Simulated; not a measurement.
# Relaxation around Pb on the Ga site in Ga₂O₃

Pb on the Ga site in Ga₂O₃, a crystal with space group C2/m: charge state −1, in a supercell of 120 atoms. The atoms were relaxed with r²SCAN.

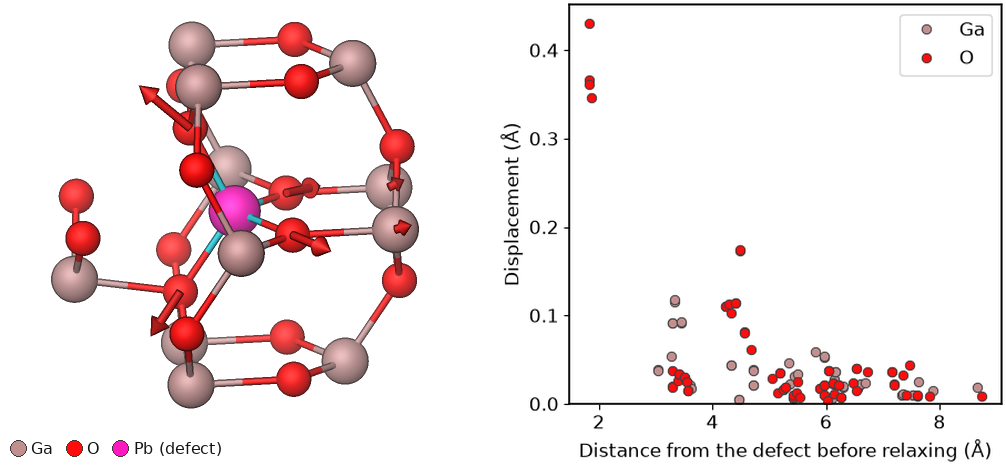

Left: the surroundings of the defect before relaxing, with arrows 3 times as long as the displacements. Right: how far each other atom moves.

The nearest neighbours of the Pb atom are four O. Their distance from it grows from 1.84 to 2.21 Å on average. The largest displacement of another atom is 0.43 Å; beyond 4.6 Å, half the shortest distance between a defect and its periodic image, no atom moves by more than 0.09 Å.

The run (relaxation of atoms, r2SCAN, Ga47PbO72, 120 atoms, charge -1, k-mesh 1×1×1, cutoff 500 eV) took 14 s on 1 × NVIDIA GB200 (shared by up to 2 runs) with 32 threads of Arm Neoverse V2, shared host.
